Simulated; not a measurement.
**CH6N2OSi: single-point calculation**

The run: single-point calculation of CH6N2OSi. Method and program: RKS HSE06-d3bjatm/aug-pcseg-2.

The geometry was changed on purpose from one at this level: PBE0-D4/def2-TZVP. Figures and captions count atoms from 1; the log counts them from 0 in places.

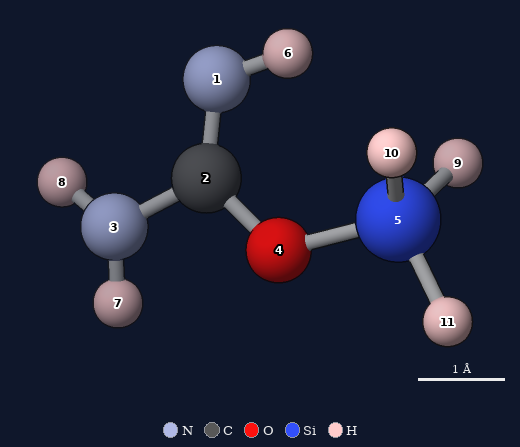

*The structure as given in the input (ball-and-stick view, seen at a tilt; atoms are numbered from 1 in the order of the input).*

Bond lengths as drawn: C–N 1.17 to 1.25 Å, C–O 1.25 Å, H–N 0.92 to 0.93 Å, H–Si 1.36 to 1.37 Å and O–Si 1.53 Å.

### Input file
```yaml
crystal:
  periodic: [false, false, false]
  atoms:
    - {symbol: N, position_ang: [1.115129, 0.313763, 0.985380]}
    - {symbol: C, position_ang: [0.450482, -0.500674, 0.479623]}
    - {symbol: N, position_ang: [0.580419, -1.719581, 0.741610]}
    - {symbol: O, position_ang: [-0.436540, -0.339121, -0.385309]}
    - {symbol: Si, position_ang: [-0.798517, 1.018381, -0.992841]}
    - {symbol: H, position_ang: [0.957134, 1.175300, 0.665439]}
    - {symbol: H, position_ang: [-0.136824, -2.269921, 0.552493]}
    - {symbol: H, position_ang: [1.074051, -1.910939, 1.498976]}
    - {symbol: H, position_ang: [-1.229517, 1.877800, -0.022971]}
    - {symbol: H, position_ang: [0.280926, 1.560155, -1.629297]}
    - {symbol: H, position_ang: [-1.796666, 0.742397, -1.873967]}
basis:
  gaussian: {orbitals: aug-pcseg-2}
hamiltonian: {xc: {name: HSE06}, dispersion: d3bjatm}
output: {forces: true}
```

Machine: 4 threads of INTEL XEON PLATINUM @ 2.10GHz, 23 GiB of memory available, shared host.

Command:
```bash
dft run in.yaml --threads 4 --pin off --events-out ev --progress --plain --max-ram 10444MiB
```

### Log
```
Functional definition: HSE06
  name "HSE06"
  cite "Heyd, Scuseria & Ernzerhof, J. Chem. Phys. 118, 8207 (2003) doi:10.1063/1.1564060"
  cite "Krukau, Vydrov, Izmaylov & Scuseria, J. Chem. Phys. 125, 224106 (2006) doi:10.1063/1.2404663"
  cite "Heyd & Scuseria, J. Chem. Phys. 120, 7274 (2004) doi:10.1063/1.1668634"
  cite "Ernzerhof & Perdew, J. Chem. Phys. 109, 3313 (1998) doi:10.1063/1.476928"
  cite "Perdew, Burke & Ernzerhof, Phys. Rev. Lett. 77, 3865 (1996) doi:10.1103/PhysRevLett.77.3865"
  parent pbe
  parameter a = 0.25
  parameter omega = 0.11/bohr
  # The whole range is PBE's own exchange, as in plane waves. The composition of these papers is wPBEh.
  exchange = pbe_x - a*pbe_x_sr(omega) + a*exact_x_sr(omega)
  correlation = pbe_c
1477 factors; their error is unknown
189 factors; integrals over basis functions are off by at most 2.7e-6 eV
mean field evaluation 1: about -14017.7563 eV, gradient 8.2e1 eV
mean field evaluation 2: about -14002.7089 eV, gradient 1.1e2 eV
mean field evaluation 4: about -14029.5882 eV, gradient 9.2e0 eV
mean field evaluation 8: about -14029.7497 eV, gradient 2.2e-1 eV
mean field evaluation 16: about -14029.7982 eV, gradient 2.3e-4 eV
mean field -14029.79818461 eV, -515.5855735455 hartree, gradient 6.3e-5 eV, S^2 0.000000; 0 other end points of the search recorded, 0 dependent functions left out
the calculation of the forces begins
reference -14029.79825194 eV, -515.5855760200 hartree; 24, 24 occupied and 348, 348 virtual orbitals, 1477 factors
Total energy: -14029.94955744 eV, -515.5911363947 hartree
Atom 0 at     1.115129     0.313763     0.985380 Å, force     6.462233     4.018959     5.692665 eV/Å
Atom 1 at     0.450482    -0.500674     0.479623 Å, force    -1.654909    -2.291558    -1.349401 eV/Å
Atom 2 at     0.580419    -1.719581     0.741610 Å, force     1.752912    -3.795977    -0.614407 eV/Å
Atom 3 at    -0.436540    -0.339121    -0.385309 Å, force    -3.502169    -3.118652    -2.604063 eV/Å
Atom 4 at    -0.798517     1.018381    -0.992841 Å, force    -1.000492     2.537559    -1.431469 eV/Å
Atom 5 at     0.957134     1.175300     0.665439 Å, force    -0.335297     4.429771    -1.143751 eV/Å
Atom 6 at    -0.136824    -2.269921     0.552493 Å, force    -3.563484    -3.145037    -1.060452 eV/Å
Atom 7 at     1.074051    -1.910939     1.498976 Å, force     2.701527    -1.283399     3.843137 eV/Å
Atom 8 at    -1.229517     1.877800    -0.022971 Å, force    -0.929344     1.876796     1.999748 eV/Å
Atom 9 at     0.280926     1.560155    -1.629297 Å, force     2.251159     1.208496    -1.372803 eV/Å
Atom 10 at    -1.796666     0.742397    -1.873967 Å, force    -2.182137    -0.436959    -1.959203 eV/Å
Dipole moment:    -0.362971    -0.211569    -0.117874 e Å
```

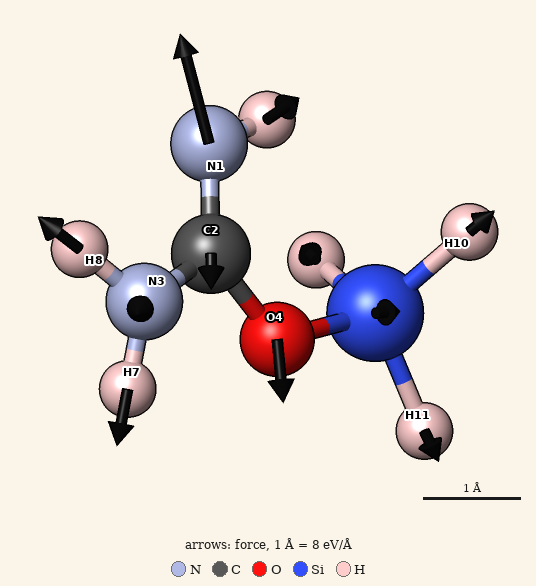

*Forces on the atoms as black arrows (ball-and-stick view, seen at a tilt; atoms are numbered from 1 in the order of the input).*

The largest act on N1 (9.50 eV/Å); O4 (5.36 eV/Å); H7, H8 (4.87 eV/Å); H6 (4.59 eV/Å), among others. The geometry is not a stationary point of this energy.

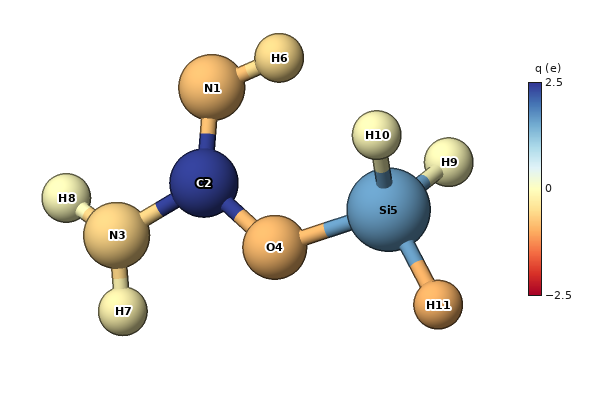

*Mulliken charges, as the colour of each atom (ball-and-stick view, seen at an oblique angle; atoms are numbered from 1 in the order of the input).*

By element: N −0.78 to −0.60, C +2.40, O −0.86, Si +1.58 and H −0.91 to −0.02 e.

### Results in brief

| quantity | value |
| --- | --- |
| outcome | converged |
| total energy | −14029.9496 eV |
| mean-field energy | −14029.7983 eV |
| dispersion energy | −0.1513 eV |
| SCF solution under orbital rotations | stable |
| largest force (length of the vector) | 9.504 eV/Å |
| dipole moment | 2.10 D |
| wall time | 7 s (CPU time 25 s) |
| peak memory | 1.6 GiB |

Hardware used: 4 threads of Intel Xeon Platinum 8581C. The machine was shared, and the program was a development build.
